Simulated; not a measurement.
Run report: Cu3Sn, single-point calculation

- system: Cu3Sn (P6₃/mmc, 8 atoms in the cell)
- method: DFT r2SCAN, scalar-relativistic, plane waves, PAW, no spin polarisation

The structure derives from a Materials Project entry. Figures and captions count atoms from 1; the log counts them from 0 in places.

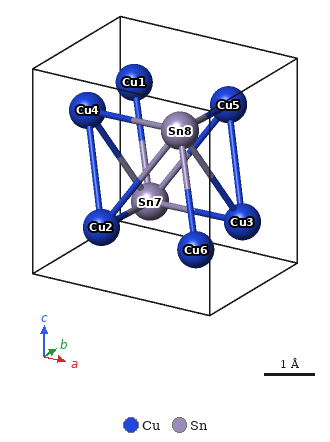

The structure as given in the input (ball-and-stick view of the cell of the calculation, seen slightly off an axis; atoms are numbered from 1 in the order of the input).

### Summary

| quantity | value |
| --- | --- |
| outcome | converged |
| space group (tolerance 0.01 Å) | P6₃/mmc (194) |
| electrons treated | 142 |
| free energy | −51864.3110 eV |
| Fermi energy | 17.670 eV |
| gap on the k-point mesh | none (metallic) |
| pressure | 9.40 GPa |
| largest force (length of the vector) | 0.096 eV/Å |
| hardware | 2 threads of Arm Neoverse N1, 98 GiB of memory available, shared host |
| wall time | 2.2 min (CPU time 4.3 min) |
| peak memory | 0.92 GiB |

### Remarks

The cell is under a pressure of 9.4 GPa at this level, so it is not at its equilibrium volume.

### Input
```yaml
crystal:
  lattice:
    - [5.3943788681, 0.0, 0.0]
    - [-2.6971894341, 4.6716691375, 0.0]
    - [0.0, 0.0, 4.1854661839]
  atoms:
    - { symbol: Cu, position: [0.15577286, 0.84422714, 0.75] }
    - { symbol: Cu, position: [0.31154572, 0.15577286, 0.25] }
    - { symbol: Cu, position: [0.84422714, 0.68845428, 0.25] }
    - { symbol: Cu, position: [0.15577286, 0.31154572, 0.75] }
    - { symbol: Cu, position: [0.68845428, 0.84422714, 0.75] }
    - { symbol: Cu, position: [0.84422714, 0.15577286, 0.25] }
    - { symbol: Sn, position: [0.33333333, 0.66666667, 0.25] }
    - { symbol: Sn, position: [0.66666667, 0.33333333, 0.75] }
basis:
  ecutwfc: 500
  fft_grid_basis: typed
kpoints:
  mp_grid: { grid: [9, 9, 8] }
hamiltonian:
  xc: r2scan
  pseudopotentials: { kind: paw }
scf:
  occupations: { method: gaussian, width: 0.05 }
output:
  forces: true
  stress: true
  eigenvalues: true
  bader: true
  write_density: true
  volumetric_format: npy
  elf: true
```

Command:
```bash
dft run input.yaml --threads 2 --pin off --max-ram 4096MiB --backend cpu --events-out ev --progress --plain --runs-dir out
```

### Output
```
Engine: dft, aarch64-unknown-linux-gnu
Pseudopotentials: kind: paw
Pseudopotential: Cu, paw, valence charge 19, recommended cutoff 500 eV (meta_gga), Cu.paw
Pseudopotential: Sn, paw, valence charge 14, recommended cutoff 500 eV (meta_gga), Sn.paw
Functional definition: r2SCAN
  parameter k0 = 0.174
  parameter k1 = 0.065
  parameter a1 = 4.9479
  exchange = r2scan_x(k0 = k0, k1 = k1, a1 = a1)
  correlation = r2scan_c
Crystal: 8 atoms, lattice volume = 105.477 Å³
Basis set: ecut = 500 eV, 2679 PW (Γ), exchange–correlation on 160×160×128 points (64 copies of the dense FFT grid, shifted against one another)
Bands: 86, of which v1, the nominal top of the filled ones, is band 71 counted from 1 (70 counted from 0)
Symmetry: 24 space group operations
Space group: P63/mmc (ITA 194), of the structure as read, at distance tolerance 4.7e-5 Å
k-points: 60 of 648
Non-local potential: Cu, projectors of the file, l = 0: 3, l = 1: 2, l = 2: 3, l = 3: 1
Non-local potential: Sn, projectors of the file, l = 0: 2, l = 1: 2, l = 2: 2, l = 3: 2
PAW form: soft (Blöchl's): semilocal exchange-correlation on the pseudo side does not see the compensation charge
PAW frozen core: Cu, regenerated for the run's functional (the file was generated under x = pbe(κ = 0.804, μ = 0.2195149727645171), c = pbe(β = 0.06672455060314922))
PAW frozen core: Sn, regenerated for the run's functional (the file was generated under x = pbe(κ = 0.804, μ = 0.2195149727645171), c = pbe(β = 0.06672455060314922))
PAW one-centre angular grid: Cu, 590 points (default); XC on 160 Gauss nodes
PAW one-centre angular grid: Sn, 590 points (default); XC on 249 of its mesh's 2787 points in the sphere
Initial density: superposition of atomic densities (neutral atoms: chi_scale 0, normalization atom), corrected by the library's trained network
Initial wavefunctions: pseudopotential atomic-orbital guess
Functional: x = r2scan, c = r2scan; τ floored in thin density (d = 2e-4 eV/Å³)
SCF iter   1: F=—  HF=-51864.424224 eV  |F-HF|=—  |Δ(HF+E_count)|=         —  Δρ=3.53e-2  dr2=7.73e-1  dr2_τ=8.66e-3  ethr=1.77e-3  ⟨swp⟩=5.9  Hψ=19138  notcnv=0  defer=14
preconditioner: auto → Resta (q_TF=auto, 2.867 Å⁻¹)  ε∞=6.9  [insulator: Δε(μ)=0.064 eV  Ē_g=14.383 eV  σ=0.050 eV  W_gap=0.53  n_scr=44 (ndim 8)  ℏωp=35.1 eV  f_vac=0.000  D(μ)=0.72/eV (n_scr^D=0)  ε∞_Penn≈6.9]
SCF iter   2: F=—  HF=-51864.387792 eV  |F-HF|=—  |Δ(HF+E_count)|=   3.64e-2  Δρ=1.54e-2  dr2=1.13e-1  dr2_τ=6.68e-3  ethr=5.44e-4  ⟨swp⟩=2.4  Hψ=8373  notcnv=0  defer=523
SCF iter   3: F=—  HF=-51864.319260 eV  |F-HF|=—  |Δ(HF+E_count)|=   6.85e-2  Δρ=6.99e-3  dr2=3.71e-2  dr2_τ=2.20e-4  ethr=7.94e-5  ⟨swp⟩=2.0  Hψ=8739  notcnv=0  defer=523
SCF iter   4: F=—  HF=-51864.310174 eV  |F-HF|=—  |Δ(HF+E_count)|=   9.09e-3  Δρ=7.41e-4  dr2=3.04e-4  dr2_τ=1.94e-5  ethr=2.61e-5  ⟨swp⟩=1.1  Hψ=5985  notcnv=0  defer=523
SCF iter   5: F=—  HF=-51864.310936 eV  |F-HF|=—  |Δ(HF+E_count)|=   7.62e-4  Δρ=2.61e-4  dr2=4.35e-5  dr2_τ=2.74e-6  ethr=2.14e-7  ⟨swp⟩=2.0  Hψ=8917  notcnv=0  defer=523
SCF iter   6: F=—  HF=-51864.310989 eV  |F-HF|=—  |Δ(HF+E_count)|=   5.29e-5  Δρ=1.01e-4  dr2=1.03e-5  dr2_τ=2.04e-7  ethr=3.07e-8  ⟨swp⟩=2.0  Hψ=8727  notcnv=0  defer=523
SCF iter   7: F=—  HF=-51864.310992 eV  |F-HF|=—  |Δ(HF+E_count)|=   3.73e-6  Δρ=3.52e-5  dr2=1.24e-6  dr2_τ=7.39e-9  ethr=7.23e-9  ⟨swp⟩=2.0  Hψ=6828  notcnv=0  defer=523
SCF iter   8: F=-51864.310993 eV  HF=-51864.310993 eV  |F-HF|=4.60e-8  |Δ(HF+E_count)|=   4.99e-7  Δρ=6.82e-6  dr2=5.09e-8  dr2_τ=7.61e-10  ethr=7.04e-11  ⟨swp⟩=7.9  Hψ=26956  notcnv=0
SCF 1 converged in 8 iterations: F = -51864.310993 eV  dr2 = 5.09e-8
  greatest PAW one-centre occupation: 1.000 electrons in one spin orbital (limit 2), on the Cu atom at site 5 (counted from 0), in its partial waves of l = 0
```

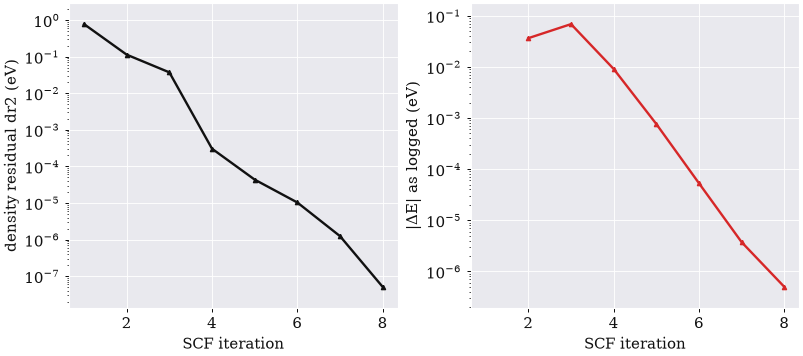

Convergence of the self-consistent field: density residual dr2 and size of the energy change against the SCF iteration. The residual falls at every step.

```
SCF converged after 8 iterations
Free energy (F): -51864.310993 eV
Harris-Foulkes:  -51864.310993 eV  (|F-HF|=4.60e-8)
Internal energy: -51864.309977 eV  (E = F + TS)
E sigma→0 (E₀):  -51864.310485 eV
Entropy (-TS):   -0.001016 eV (-0.127 meV/atom)
Fermi energy:    17.670080 eV
--- Per-component energies (eV) ---
  E_band       = -2264.840916
  E_kinetic    = 2184.228904
  E_local      = -27006.720020  (includes V_loc(G=0)·N_el)
  E_nonlocal   = 2321.550295
  E_hartree    = 12418.955230
  E_xc         = -1254.791557
  E_vxc        = -962.105383  (∫ρ·V_xc dr)
  E_paw        = -18406.175463  (= ΣΔE_a)
  E_vpaw       = -3707.174343  (= ΣTr[D̂ρ^β])
  E_aug_tail   = 0.000876  (compensation charges beyond the density's cutoff)
  E_vtau       = 67.476275  (kinetic-family band-sum trace: ∫τ·v_τ [+ j·A + Jᵃ·Aᵃ] dr)
  E_ewald      = -22121.022233
  E_core_change = -0.336008  (= ΣΔE_core)
  E_smearing   = -0.001016  (= −TS)
  E_closure    = -0.000000  (closes the sum)
  Σ components = -51864.310993   (vs F -51864.310993, Δ=0.00e0)
--- Forces (eV/Å), atoms counted from 1 ---
  atom   1  Cu     0.08310692    -0.04798180     0.00000000
  atom   2  Cu     0.08310692     0.04798180     0.00000000
  atom   3  Cu     0.00000000    -0.09596361     0.00000000
  atom   4  Cu    -0.00000000     0.09596361     0.00000000
  atom   5  Cu    -0.08310692    -0.04798180     0.00000000
  atom   6  Cu    -0.08310692     0.04798180     0.00000000
  atom   7  Sn     0.00000000     0.00000000     0.00000000
  atom   8  Sn    -0.00000000    -0.00000000     0.00000000
  max |Σ_I F_I| component: 2.78e-17 eV/Å
--- Stress (GPa, compression-positive) ---
        9.129093      -0.000000       0.000000
       -0.000000       9.129093       0.000000
        0.000000       0.000000       9.944520
  P = ⅓ Tr σ = 9.4009 GPa (94.009 kbar)
--- Band table (eV; the first three rows and the last of 60) ---
  k-point 0: bands = ["-99.3706", "-99.3633", "-99.3633", "-99.3608", "-99.3585", "-99.3585", "-55.2441", "-55.2270", "-55.2270", "-55.2191", "-55.2191", "-55.2170", "-55.2170", "-55.2127", "-55.2015", "-55.1862", "-55.1852", "-55.1807", "-55.1807", "-55.1664", "-55.1452", "-55.1452", "-55.1413", "-55.1413", "-4.8021", "-4.7874", "-4.7874", "-4.7772", "-4.7772", "-4.7690", "-4.7690", "-4.7598", "-4.7291", "-4.7291", "5.1412", "9.3883", "12.0439", "12.0439", "12.2680", "12.2680", "12.3489", "12.4003", "12.6885", "12.9733", "12.9733", "13.3052", "13.3052", "13.5480", "13.6863", "13.8048", "13.9248", "13.9248", "14.0707", "14.0707", "14.4124", "14.5397", "14.5397", "14.6335", "14.6335", "14.6390", "14.6390", "14.7548", "14.7548", "15.1082", "15.2348", "15.2856", "15.3127", "15.7969", "15.7969", "15.8301", "16.6622", "16.6622", "18.9854", "21.1529", "22.8107", "22.8107", "23.3507", "23.3507", "24.0119", "24.2987", "25.5162", "25.5162", "25.6737", "26.0536", "26.0536", "26.8847"]
  k-point 1: bands = ["-99.3702", "-99.3632", "-99.3632", "-99.3612", "-99.3587", "-99.3587", "-55.2418", "-55.2323", "-55.2323", "-55.2197", "-55.2197", "-55.2120", "-55.2120", "-55.2117", "-55.2020", "-55.1872", "-55.1852", "-55.1799", "-55.1799", "-55.1684", "-55.1451", "-55.1451", "-55.1415", "-55.1415", "-4.7967", "-4.7949", "-4.7949", "-4.7808", "-4.7808", "-4.7605", "-4.7605", "-4.7575", "-4.7283", "-4.7283", "5.2845", "9.3223", "12.1389", "12.1389", "12.2552", "12.3049", "12.3049", "12.3153", "12.5451", "13.0092", "13.0092", "13.3083", "13.3083", "13.4336", "13.7371", "14.0231", "14.0231", "14.0378", "14.0481", "14.0481", "14.1263", "14.5144", "14.5144", "14.5197", "14.5197", "14.7395", "14.7395", "14.7404", "14.7404", "15.1128", "15.2302", "15.2355", "15.2480", "15.7241", "15.7241", "15.8395", "16.6292", "16.6292", "19.9358", "20.2195", "21.9850", "21.9850", "22.4056", "22.4056", "22.7632", "25.6035", "26.4078", "26.4078", "27.1996", "27.2832", "27.2832", "27.3217"]
  k-point 2: bands = ["-99.3692", "-99.3626", "-99.3626", "-99.3623", "-99.3592", "-99.3592", "-55.2374", "-55.2374", "-55.2353", "-55.2258", "-55.2258", "-55.2089", "-55.2037", "-55.2016", "-55.2016", "-55.1901", "-55.1851", "-55.1789", "-55.1789", "-55.1733", "-55.1448", "-55.1448", "-55.1419", "-55.1419", "-4.8042", "-4.8042", "-4.7896", "-4.7896", "-4.7828", "-4.7526", "-4.7480", "-4.7480", "-4.7272", "-4.7272", "5.7092", "9.0061", "11.7380", "11.9480", "12.3813", "12.3813", "12.4060", "12.4060", "12.7361", "13.1099", "13.1099", "13.3285", "13.3285", "13.3816", "13.7088", "13.8852", "13.9800", "13.9800", "14.2048", "14.2048", "14.4602", "14.4602", "14.4966", "14.4966", "14.5317", "14.7362", "14.7362", "14.8006", "14.8006", "15.0226", "15.1285", "15.2169", "15.2248", "15.5105", "15.5105", "15.8458", "16.4939", "16.4939", "18.9510", "20.6845", "20.8011", "20.8011", "21.1031", "21.1031", "22.5812", "27.3885", "27.3885", "28.0115", "28.0650", "29.0380", "29.0380", "29.3877"]
  k-point 59: bands = ["-99.3651", "-99.3651", "-99.3615", "-99.3615", "-99.3609", "-99.3609", "-55.2364", "-55.2364", "-55.2346", "-55.2346", "-55.2132", "-55.2132", "-55.2028", "-55.2028", "-55.1850", "-55.1850", "-55.1835", "-55.1835", "-55.1765", "-55.1765", "-55.1520", "-55.1520", "-55.1447", "-55.1447", "-4.7847", "-4.7847", "-4.7717", "-4.7717", "-4.7643", "-4.7643", "-4.7475", "-4.7475", "-4.7447", "-4.7447", "8.4011", "8.4011", "10.3552", "10.3552", "11.1331", "11.1331", "12.6562", "12.6562", "13.1415", "13.1415", "13.2007", "13.2007", "13.4093", "13.4093", "13.5428", "13.5428", "13.7499", "13.7499", "14.0086", "14.0086", "14.1178", "14.1178", "14.5798", "14.5798", "14.5844", "14.5844", "14.7891", "14.7891", "14.8109", "14.8109", "14.9387", "14.9387", "15.1495", "15.1495", "15.3272", "15.3272", "18.5032", "18.5032", "20.2902", "20.2902", "20.7962", "20.7962", "25.7788", "25.7788", "26.1663", "26.1663", "26.4944", "26.4944", "27.2853", "27.2853", "27.8279", "27.8279"]
--- Bader charges: 8 sites ---
  site symbol  charge [e]  shift [e]
     0     Cu     -0.0881     0.0006
     1     Cu     -0.0881     0.0006
     2     Cu     -0.0881     0.0006
     3     Cu     -0.0881     0.0006
     4     Cu     -0.0881     0.0006
     5     Cu     -0.0881     0.0006
     6     Sn      0.2643     0.0019
     7     Sn      0.2643     0.0019
  estimated error of the sums over rays = 3.1e-4 e
```

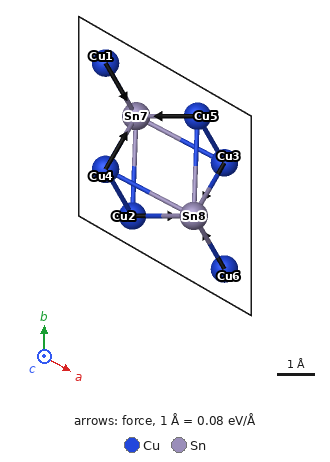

Forces on the atoms as black arrows (ball-and-stick view of the cell of the calculation, along the c axis; atoms are numbered from 1 in the order of the input). The largest act on all 6 Cu atoms (0.10 eV/Å). The geometry is not a stationary point of this energy.

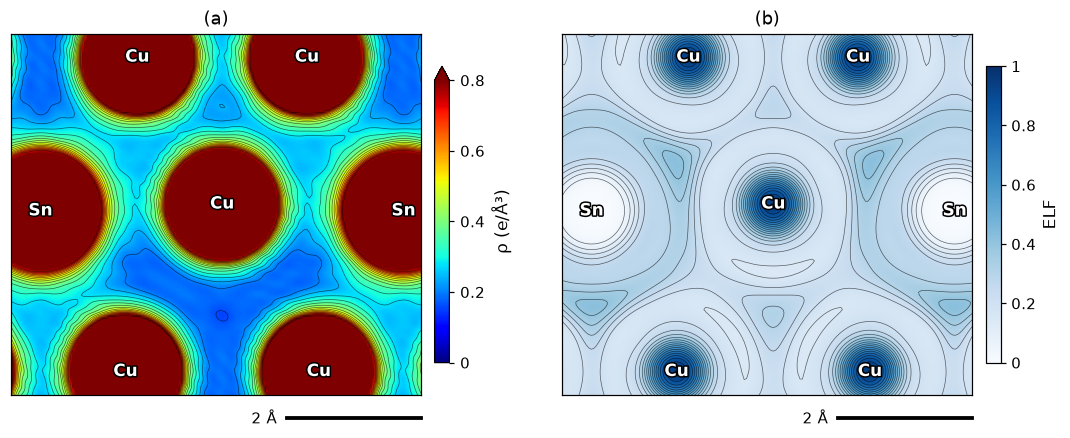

(a) valence charge density (pseudo); (b) ELF on the (001) plane of the conventional cell. Atoms in the plane: Cu and Sn. Cu–Cu (2.52 Å): the density is about 0.26 e/Å³ at the midpoint; the ELF is about 0.20 at the midpoint. Cu–Sn (2.70 Å): ρ at the midpoint is about 0.28 e/Å³; the ELF is about 0.35 at the midpoint. Away from the nuclei the density in this plane falls to 0.15 e/Å³ at its lowest. The strong features right at Cu lie inside the PAW spheres (semicore, d or f shells) and say nothing about bonding. Core electrons are frozen (PAW), so the fields are smoothed inside the atomic spheres.
